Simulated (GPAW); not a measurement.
# PbO (Litharge): what the settings do to the optical spectrum, part 2 of 2

Settings are changed, step by step, from a base run on PbO (Litharge). The cell comes from an older database entry, whose edges can differ from later determinations, mostly by under a per cent.

GPAW 26.7.0; DFT, LDA, plane-wave PAW (GPAW data sets), scalar-relativistic, RPA, optical limit.

So far, electronic dielectric constant ε∞, mean over x, y and z (by symmetry where fewer were run): step 4 (dielectric function, RPA) 6.64.

The database entry behind the starting cell differs from later determinations by our own check (an axis about 0.4 % long against later determinations), so it need not match the best structure at ambient conditions.

## 7. Another setting tried

In this try the input is made faulty on purpose, to show what that does.

This step: DFT, LDA, plane-wave PAW (GPAW data sets), scalar-relativistic, linear-response TDDFT with the alda2 kernel, optical limit (GPAW 26.7.0).

Contents of df.py:

```python
from gpaw.response.df import DielectricFunction

df = DielectricFunction('full.gpw', frequencies={'type': 'nonlinear', 'domega0': 0.03, 'omega2': 8},
                        ecut=50,
                        eta=0.1,
                        nbands=59,
                        txt='df.txt')
for direction in ['x']:
    df.get_dielectric_function(xc='ALDA2', direction=direction, filename=f'df_{direction}.csv')
```

Started as:

```bash
OMP_NUM_THREADS=1 python df.py
```

What it wrote:

```text
Using integrator: PointIntegrator
NonLinearFrequencyDescriptor(from 0.000 to 51.418 eV, 469 points)
Nonperiodic BCs:  [False False False]
Using integrator: PointIntegrator
NonLinearFrequencyDescriptor(from 0.000 to 51.418 eV, 469 points)
Nonperiodic BCs:  [False False False]

Calculating chi0 body with:
    Ground state adapter containing:
    Number of spins: 1
    Number of kpoints: 384
    Number of irreducible kpoints: 60
    Number of completely occupied states: 20
    Number of partially occupied states: 20

    Linear response parametrization:
    q_c: [0.0, 0.0, 0.0]
    Number of frequency points: 469
    Planewave cutoff: 50.0
    Number of bands: 59
    Number of planewaves: 65
    Broadening (eta): 0.1

Integrating chi0 body.

Symmetries of q_c:
    Direct symmetries (Uq -> q): 8
    Indirect symmetries (TUq -> q): 8
In total 16 allowed symmetries.

60 groups of equivalent kpoints. 84.375% reduction.

Integral kind: spectral function

Calculating chi0 optical extensions with:
    Ground state adapter containing:
    Number of spins: 1
    Number of kpoints: 384
    Number of irreducible kpoints: 60
    Number of completely occupied states: 20
    Number of partially occupied states: 20

    Linear response parametrization:
    Number of frequency points: 469
    Planewave cutoff: 50.0
    Number of bands: 59
    Number of planewaves: 65
    Broadening (eta): 0.1
Integrating chi0 head and wings.

Symmetries of q_c:
    Direct symmetries (Uq -> q): 8
    Indirect symmetries (TUq -> q): 8
In total 16 allowed symmetries.

60 groups of equivalent kpoints. 84.375% reduction.

Integral kind: spectral function wings

--- standard output ---
[traceback left out]
AssertionError
```

Elapsed: 20 s, on 1 thread of Arm Neoverse V1, shared host; peak memory 0.31 GiB.

The run ended with an error.

The fault put into the input: a kernel that the program lacks.

The cure is a kernel that the program knows, such as RPA or ALDA.

## 8. Scissors of 1 eV

A scissors shift moves all empty bands up rigidly, as a cheap stand-in for the quasiparticle correction.

This step: DFT, LDA, plane-wave PAW (GPAW data sets), scalar-relativistic, RPA, optical limit (GPAW 26.7.0).

Edit df.py of step 7 so:

```diff
@@ -6,4 +6,5 @@
                         nbands=59,
+                        eshift=1,
                         txt='df.txt')
 for direction in ['x']:
-    df.get_dielectric_function(xc='ALDA2', direction=direction, filename=f'df_{direction}.csv')
+    df.get_dielectric_function(xc='RPA', direction=direction, filename=f'df_{direction}.csv')
```

Started as:

```bash
OMP_NUM_THREADS=1 python df.py
```

What it wrote:

```text
Using integrator: PointIntegrator
NonLinearFrequencyDescriptor(from 0.000 to 51.418 eV, 469 points)
Nonperiodic BCs:  [False False False]
Using integrator: PointIntegrator
NonLinearFrequencyDescriptor(from 0.000 to 51.418 eV, 469 points)
Nonperiodic BCs:  [False False False]

Calculating chi0 body with:
    Ground state adapter containing:
    Number of spins: 1
    Number of kpoints: 384
    Number of irreducible kpoints: 60
    Number of completely occupied states: 20
    Number of partially occupied states: 20

    Linear response parametrization:
    q_c: [0.0, 0.0, 0.0]
[...]
Calculating chi0 optical extensions with:
    Ground state adapter containing:
    Number of spins: 1
    Number of kpoints: 384
    Number of irreducible kpoints: 60
    Number of completely occupied states: 20
    Number of partially occupied states: 20

    Linear response parametrization:
    Number of frequency points: 469
    Planewave cutoff: 50.0
    Number of bands: 59
    Number of planewaves: 65
    Broadening (eta): 0.1
Integrating chi0 head and wings.

Symmetries of q_c:
    Direct symmetries (Uq -> q): 8
    Indirect symmetries (TUq -> q): 8
In total 16 allowed symmetries.

60 groups of equivalent kpoints. 84.375% reduction.

Integral kind: spectral function wings
```

It took 20 s on 1 thread; peak memory 0.31 GiB.

Numbers from this step:

* electronic dielectric constant ε∞ along x: 5.880
* main peak of Im epsilon, first axis: 4.923 eV
* centre of weight of the strongest loss peak in the window: 22.00 eV

The Im ε has structure finer than the step of the table below, so its rows give means over 2 eV, whole bins alone (the curve runs from 0 to 28.7 eV). Peaks (eV: height): base run 3.9: 12.9, 4.5: 11.7, 5.5: 6.94; scissors of 1 eV 4.9: 12.9, 5.5: 11.7, 6.5: 6.92.

The runs together. The Im ε by photon energy; means over each step:

```
photon energy (eV)  base run  scissors of 1 eV
                 2     0.937             0.145
                 4      8.98              5.22
                 6      5.61              7.50
                 8      2.67              4.27
                10      2.13              2.26
                12     0.996              1.67
                14      1.04             0.854
                16      1.09              1.25
                18     0.845             0.858
                20     0.637             0.819
                22     0.527             0.523
                24     0.433             0.560
                26     0.296             0.322
```

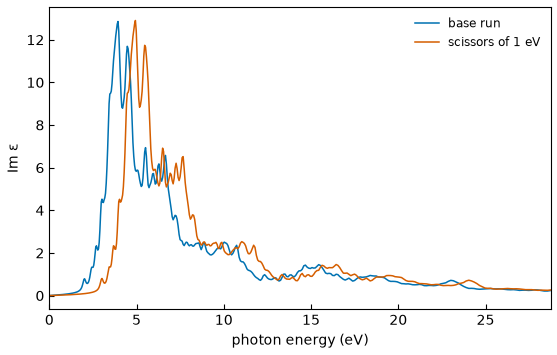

Im ε against photon energy.

ε∞ along x goes from 6.85 to 5.88, the main peak goes from 3.92 to 4.92 eV and the centre of weight of the strongest loss peak goes from 20.8 to 22.0 eV, at about the same cost with the bands' step included (this step alone took 20 s, against 20 s). The two runs hold different numbers of directions, so their times don't compare closely.

## 9. Runs side by side

Missteps, static runs and runs along another axis are left out of this table.

Times include the step that made the bands; memory is that of the last step alone.

Times are for 1 thread of Arm Neoverse V1, shared host. The series side by side:

```
no.                                     run  electronic dielectric constant ε∞ along x  main peak of Im epsilon, first axis (eV)     time  memory (GiB)
  1                dielectric function, RPA                                      6.849                                     3.924  2.6 min          0.31
  2                             fewer bands                                      6.747                                     3.926  2.4 min           0.3
  3  bootstrap kernel with scissors of 1 eV                                      6.659                                     4.432  2.5 min          0.31
  4                        scissors of 1 eV                                      5.880                                     4.923  2.5 min          0.31
```

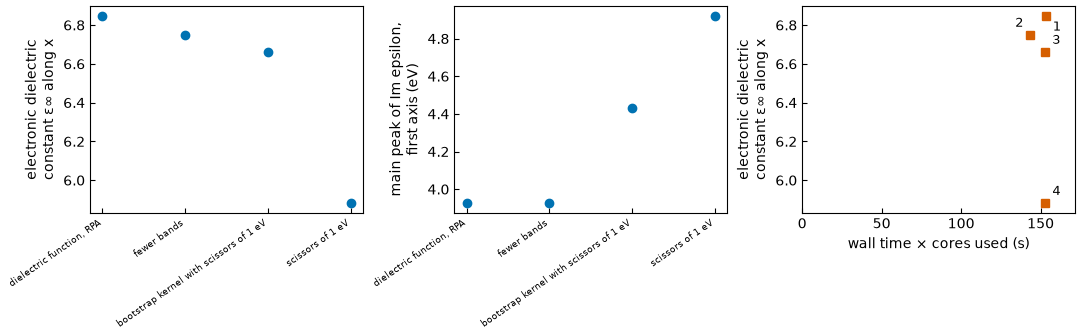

The series as plots; the last panel sets the first result against cost, with the runs numbered as in the table.

## 10. Outcome

```json
{
  "electronic dielectric constant ε∞, mean over x, y and z (by symmetry where fewer were run) (RPA)": "6.64",
  "main peak of Im epsilon, first axis": "3.92 eV",
  "centre of weight of the strongest loss peak in the window, first axis": "20.8 eV"
}
```

In words: ε∞, missteps apart, moves most in “scissors of 1 eV, E ∥ x” (-14 %), “bootstrap kernel with scissors of 1 eV, E ∥ x” (-3 %) and “fewer bands, E ∥ x” (-1 %). On the mesh the gap is 1.04 eV and the least direct gap 2.01 eV, so on this mesh the band edges lie at different points. Across the runs of step 9 the electronic dielectric constant ε∞ along x runs from 5.88 (scissors of 1 eV) to 6.85 (dielectric function, RPA). In the base spectrum excitons and phonon-assisted transitions are missing; LDA gaps are as a rule too small, which pulls the onset down and ε∞ up, while the missing spin-orbit coupling works the other way with such heavy atoms. Long-range and bootstrap kernels model the attraction of electron and hole only roughly. Spin-orbit coupling is left out although heavy atoms are present. The sum runs over mesh points, so small or evenly spaced maxima can still be ripples of the mesh. The curves end at 29 eV, about where the summed bands run out. In this version of GPAW the matrix elements of the optical limit are incomplete, which can lower ε − 1 by up to a tenth where first-row anions or d states rule, and shift it by more in d metals. Besides steps told in other documents, this task had 1 step that the program refused or didn't finish; those not told in a step above aren't shown.

[Machine, clock and banner lines and Python warnings are left out of the logs.]

[Logs are printed without paths, hosts, clocks, repeated set-up lines and the standing remarks that a program may print on its own settings, such as how far it seeks lower states.]

[Hosts, paths, dates, database ids (printed as entryN), source tags and the programs' standing remarks are cut or masked in the printed files.]
